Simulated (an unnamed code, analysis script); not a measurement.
# FeGe₂: fixed-moment calculation

FeGe₂ (space group I4/mcm, No. 140), with a = 5.919 Å and c = 4.903 Å. The total spin moment was held at a series of values (the cell holds 6 atoms), computed with PBE in the unnamed code (a plane-wave cutoff of 420 eV and 10 × 10 × 10 k-points). The second plot shows the slope dE/dM, which is the magnetic field needed to hold each moment. Energies count from the state without a moment.

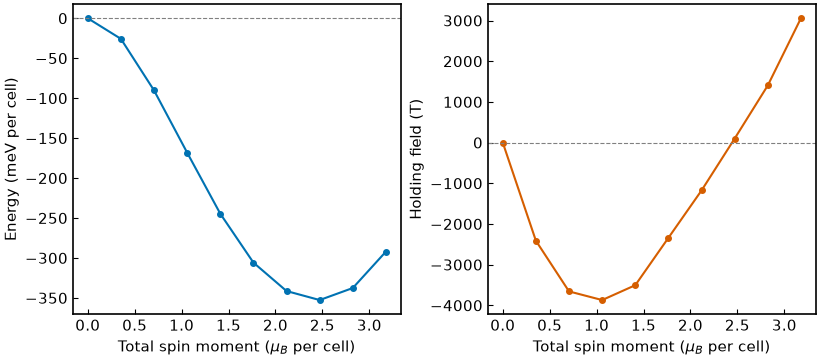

The curve falls from the start: without spin the crystal is unstable towards a moment, as by Stoner's criterion. A run with a free moment settles at 2.44 μB per cell, where the slope vanishes. The lowest point of the curve is 353 meV below the state without spin. Holding 3.18 μB would take about 3100 T. Only uniform moments are compared here, while the real crystal is an antiferromagnet below about 289 K (arXiv:2108.06882). The cell is a computed one from the Materials Project, not a measured one.

Measured cost of this study's runs, whether or not they are used above (unnamed code, FeGe2, 6 atoms, k-mesh 10×10×10, cutoff 420 eV), on shared hosts:

| run | level | hardware | runs | wall time |
| --- | --- | --- | --- | --- |
| SCF, from a saved state | PBE, spin-polarised | 2 threads of Arm Neoverse V2 | 1 | 19 s |
| SCF | PBE | 1 thread of Arm Neoverse V2 | 2 | 20 to 22 s each |
| SCF | PBE, spin-polarised | 1 thread of Arm Neoverse V2 | 13 | 65 s to 3.3 min each |

Each time is that of one step. Some steps read the files of earlier runs, which need not all be listed here.
